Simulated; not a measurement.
# TiNCl monolayer: how its atoms lie

TiNCl monolayer; a = 3.926 Å and b = 3.250 Å in the plane. This is the relaxed structure, by PBE with D3(BJ) dispersion.

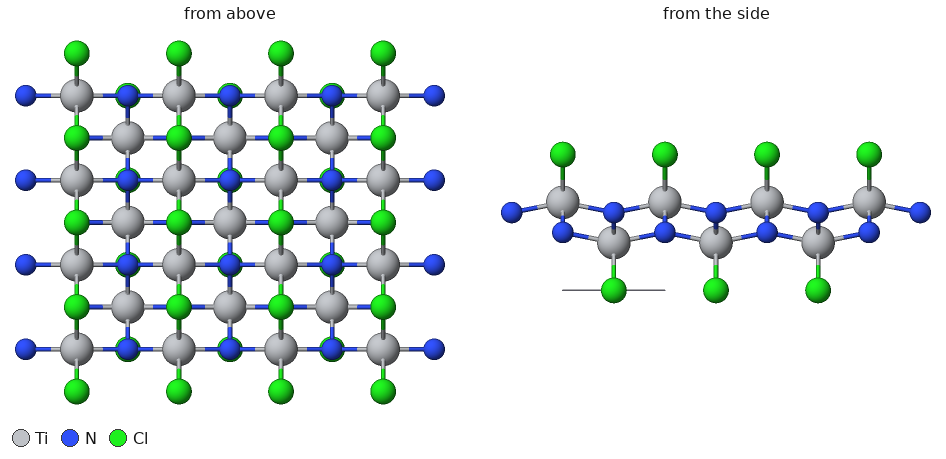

From bottom to top the planes hold Cl, Ti, N, N, Ti, Cl, and the layer measures 5.22 Å from the lowest to the highest nuclei. Each Ti has four N and two Cl neighbours, 1.99–2.45 Å away.

Cost of the run (cell relaxation, PBE-D3(BJ), TiNCl, 6 atoms, k-mesh 8×10×1, cutoff 420 eV): 40 s of wall time on 4 threads of Arm Neoverse V1, shared host.
